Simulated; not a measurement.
Run report: Au, single-point calculation

- system: Au (Fm-3m, 1 atom in the cell)
- method: DFT, PBEsol, plane waves, PAW, no spin polarisation

The structure derives from an entry of the Crystallography Open Database.

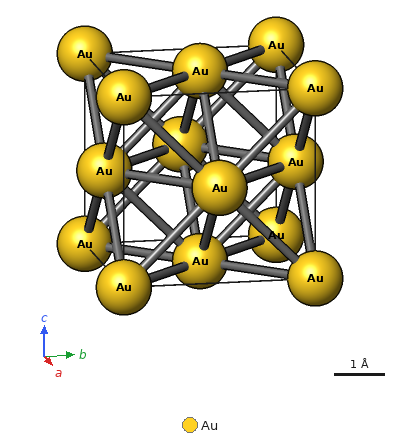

Figure 1. The input geometry (ball-and-stick view of the cell 4 times as large as that of the calculation, set on its symmetry axes, seen slightly off an axis). An atom can appear more than once, as a periodic image. Near neighbours in the periodic cell (some may lie outside the picture): Au has 12 Au at 2.80 Å.

## Input file
```yaml
crystal:
  lattice:
    - [0.0, 1.9806763535, 1.9806763535]
    - [1.9806763535, 0.0, 1.9806763535]
    - [1.9806763535, 1.9806763535, 0.0]
  atoms:
    - { symbol: Au, position: [0.0, 0.0, 0.0] }
basis:
  ecutwfc: 420
kpoints:
  mp_grid: { grid: [26, 26, 26], shift: [0.5, 0.5, 0.5] }
hamiltonian:
  xc: pbesol
scf:
  occupations: { method: gaussian, width: 0.15 }
output:
  forces: true
  eigenvalues: true
  stress: true
```

Hardware: 2 threads of AMD EPYC (Zen 3), 189 GiB of memory available, shared host.

Launch command:
```bash
dft run input.yaml --threads 2 --pin off --max-ram 5120MiB --backend cpu --events-out ev --progress --plain --runs-dir out
```

## The program's output
```
Warning: crystal.symmetry: narrowed to the stabiliser of the k-point mesh — unitary ops 48 → 12; excluded 36 operations that carry a point of the 26×26×26 mesh (shift [0.5, 0.5, 0.5]) off the mesh (the run samples exactly the mesh kpoints.mp_grid names, as under crystal.symmetry.detect: false, and its converged state has the mesh's symmetry, not the crystal's; ε∞, the Born charges and the force constants of a linear response (`dielectric:` by the response, `phonons.method: dfpt`) are averaged over those of the crystal's operations that the state keeps within a tolerance, where `mesh_tensors`, `unaveraged_element` or `gamma_mean_max_change_ev_ang2` stands beside them; a row that `dielectric.field_direction` solves alone is averaged likewise, with nothing beside; a Γ-centred mesh of equal divisions is mapped onto itself by every operation and keeps the whole group, as does a half-shifted one under kpoints.further_shifts: images)
Engine: dft, x86_64-unknown-linux-gnu
Pseudopotentials: kind: paw
Pseudopotential: Au, paw, valence charge 19, recommended cutoff 420 eV (normal), Au.paw
Functional definition: PBEsol
  exchange = pbesol_x
  correlation = pbesol_c
Crystal: 1 atoms, lattice volume = 15.541 Å³
Basis set: ecut = 420 eV, 307 PW (Γ), exchange–correlation on 40×40×40 points (8 copies of the dense FFT grid, shifted against one another)
Bands: 14, of which v1, the nominal top of the filled ones, is band 10 counted from 1 (9 counted from 0)
Symmetry: 12 space group operations
k-points: 1638 of 17576
Non-local potential: Au, projectors of the file, l = 0: 3, l = 1: 2, l = 2: 2, l = 3: 1
PAW form: soft (Blöchl's): semilocal exchange-correlation on the pseudo side does not see the compensation charge
PAW frozen core: Au, regenerated for the run's functional, and the local potential with it (the file was generated under x = pbe(κ = 0.804, μ = 0.2195149727645171), c = pbe(β = 0.06672455060314922))
PAW one-centre angular grid: Au, 590 points (default); XC on 64 Gauss nodes
Initial density: superposition of atomic densities (neutral atoms: chi_scale 0, normalization atom), corrected by the library's trained network
Initial wavefunctions: pseudopotential atomic-orbital guess
Functional: x = pbesol(κ = 0.804, μ = 0.12345679012345678), c = pbesol(β = 0.046)
SCF iter   1: F=—  HF=-13007.017640 eV  |F-HF|=—  |Δ(HF+E_count)|=         —  Δρ=6.61e-3  dr2=6.04e-3  ethr=1.77e-3  ⟨swp⟩=4.5  Hψ=112781  notcnv=0
preconditioner: auto → none  [metal: Δε(μ)=0.008 eV  Ē_g=16.964 eV  σ=0.150 eV  W_gap=0.03  n_scr=8 (ndim 8)  ℏωp=31.2 eV  f_vac=0.000  D(μ)=0.26/eV (n_scr^D=0)  sad-step TF]
SCF iter   2: F=—  HF=-13007.016088 eV  |F-HF|=—  |Δ(HF+E_count)|=   1.55e-3  Δρ=3.01e-3  dr2=1.19e-3  ethr=3.18e-5  ⟨swp⟩=1.0  Hψ=36048  notcnv=0
SCF iter   3: F=—  HF=-13007.015747 eV  |F-HF|=—  |Δ(HF+E_count)|=   3.40e-4  Δρ=4.20e-4  dr2=1.22e-5  ethr=6.27e-6  ⟨swp⟩=2.0  Hψ=30663  notcnv=0
SCF iter   4: F=—  HF=-13007.015753 eV  |F-HF|=—  |Δ(HF+E_count)|=   5.99e-6  Δρ=4.52e-5  dr2=9.00e-8  ethr=6.40e-8  ⟨swp⟩=2.7  Hψ=37420  notcnv=0
iter 5 did not close the SCF: its close was put off for the readings that it lacked (scf_convergence_deferred on its scf_iter line)
SCF iter   5: F=-13007.015754 eV  HF=-13007.015754 eV  |F-HF|=1.23e-9  |Δ(HF+E_count)|=   1.71e-7  Δρ=4.62e-6  dr2=2.34e-9  ethr=4.74e-10  ⟨swp⟩=2.2  Hψ=32300  notcnv=0
SCF iter   6: F=-13007.015754 eV  HF=-13007.015754 eV  |F-HF|=5.46e-12  |Δ(HF+E_count)|=  2.89e-10  Δρ=4.25e-7  dr2=1.73e-11  ethr=1.23e-11  ⟨swp⟩=3.0  Hψ=71933  notcnv=0
SCF 1 converged in 6 iterations: F = -13007.015754 eV  dr2 = 1.73e-11
  greatest PAW one-centre occupation: 1.001 electrons in one spin orbital (limit 2), on the Au atom at site 0 (counted from 0), in its partial waves of l = 0
SCF converged after 6 iterations
Free energy (F): -13007.015754 eV
Harris-Foulkes:  -13007.015754 eV  (|F-HF|=5.46e-12)
Internal energy: -13007.012787 eV  (E = F + TS)
E sigma→0 (E₀):  -13007.014270 eV
Entropy (-TS):   -0.002967 eV (-2.967 meV/atom)
Fermi energy:    23.192710 eV
--- Per-component energies (eV) ---
  E_band       = -167.313518
  E_kinetic    = 607.139261
  E_local      = -1568.137876  (includes V_loc(G=0)·N_el)
  E_nonlocal   = 77.475230
  E_hartree    = 677.992261
  E_xc         = -227.814975
  E_vxc        = -276.259412  (∫ρ·V_xc dr)
  E_paw        = -9565.742491  (= ΣΔE_a)
  E_vpaw       = -363.516819  (= ΣTr[D̂ρ^β])
  E_aug_tail   = 0.001387  (compensation charges beyond the density's cutoff)
  E_ewald      = -3008.235064
  E_core_change = 0.309479  (= ΣΔE_core)
  E_smearing   = -0.002967  (= −TS)
  E_closure    = -0.000000  (closes the sum)
  Σ components = -13007.015754   (vs F -13007.015754, Δ=0.00e0)
--- Forces (eV/Å), atoms counted from 1 ---
  atom   1  Au     0.00000000     0.00000000    -0.00000000
  max |Σ_I F_I| component: 9.86e-32 eV/Å
--- Stress (GPa, compression-positive) ---
       20.528722      -0.154572      -0.154572
       -0.154572      20.528722      -0.154572
       -0.154572      -0.154572      20.528722
  P = ⅓ Tr σ = 20.5287 GPa (205.287 kbar)
--- Band table (eV; the first three rows and the last of 1638) ---
  k-point 0: bands = ["-82.7028", "-33.9728", "-33.9693", "-33.9693", "12.1946", "17.9091", "17.9211", "17.9211", "19.7156", "19.7156", "37.3949", "41.7999", "41.9127", "41.9127"]
  k-point 1: bands = ["-82.7025", "-33.9774", "-33.9722", "-33.9698", "12.2702", "17.8782", "17.9458", "17.9552", "19.6849", "19.7181", "37.4970", "41.3861", "41.9157", "42.0690"]
  k-point 2: bands = ["-82.7016", "-33.9919", "-33.9755", "-33.9717", "12.4562", "17.8122", "18.0092", "18.0236", "19.6388", "19.7055", "37.7348", "40.4904", "42.0969", "42.3736"]
  k-point 1637: bands = ["-82.6836", "-34.2867", "-34.0199", "-34.0173", "14.9330", "17.8368", "17.9002", "20.6820", "21.1219", "22.1465", "26.7390", "36.9203", "40.6220", "40.8180"]
```

## Summary

| quantity | value |
| --- | --- |
| outcome | converged |
| space group (tolerance 0.01 Å) | Fm-3m (225) |
| electrons treated | 19 |
| free energy | −13007.0158 eV |
| Fermi energy | 23.193 eV |
| gap on the k-point mesh | none (metallic) |
| pressure | 20.53 GPa |
| largest force (length of the vector) | under 0.001 eV/Å |
| wall time | 18 s (CPU time 32 s) |
| peak memory | 0.62 GiB |

## Remarks

Settings chosen away from the usual ones: kpoints.mp_grid.shift set to [0.5, 0.5, 0.5]. Warnings of the run: the k-point mesh lowers the symmetry that the run can use. Spin–orbit coupling is left out, which matters for Au. The cell is under a pressure of 21 GPa at this level, so it is not at its equilibrium volume.
